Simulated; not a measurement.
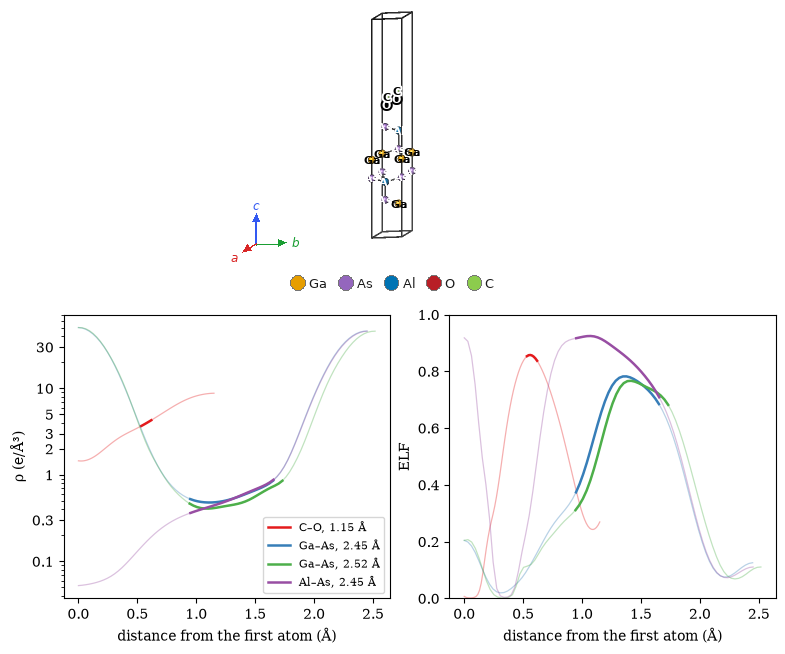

Figure. Al$_{2}$Ga$_{2}$As$_{4}$CO (slab). Valence charge density (pseudo) and electron localisation function along straight lines between neighbouring atoms. Thin, pale parts lie inside the atomic spheres. The structure is drawn too.

A point of a scan over the structure, not its minimum; not relaxed (largest force 1.6 eV/Å); PAW files of the earlier set (soft_1).

Computed with DFT PBE+D3(BJ), scalar-relativistic, plane waves, PAW.

Core electrons are frozen (PAW), and the valence fields are smoothed inside the atomic spheres.

**What can be read from the curves?**

C–O (1.15 Å): ρ is about 4 e/Å³ halfway; the ELF peaks at about 0.85 between the atoms.
Ga–As (2.45 Å): the density is about 0.5 e/Å³ at the midpoint; the ELF peaks at about 0.80 between the atoms.
Ga–As (2.52 Å): ρ is about 0.44 e/Å³ halfway; the ELF peaks at about 0.75 between the atoms.
Al–As (2.45 Å): ρ at the midpoint is about 0.48 e/Å³; the ELF peaks at about 0.90 between the atoms.

Run time: the PBE+D3(BJ) single point behind this (10 atoms in its input) needed 6.6 min of wall time on one thread of Arm Neoverse N1, with a peak memory of 0.81 GiB. The host was shared, and the program was a development build.
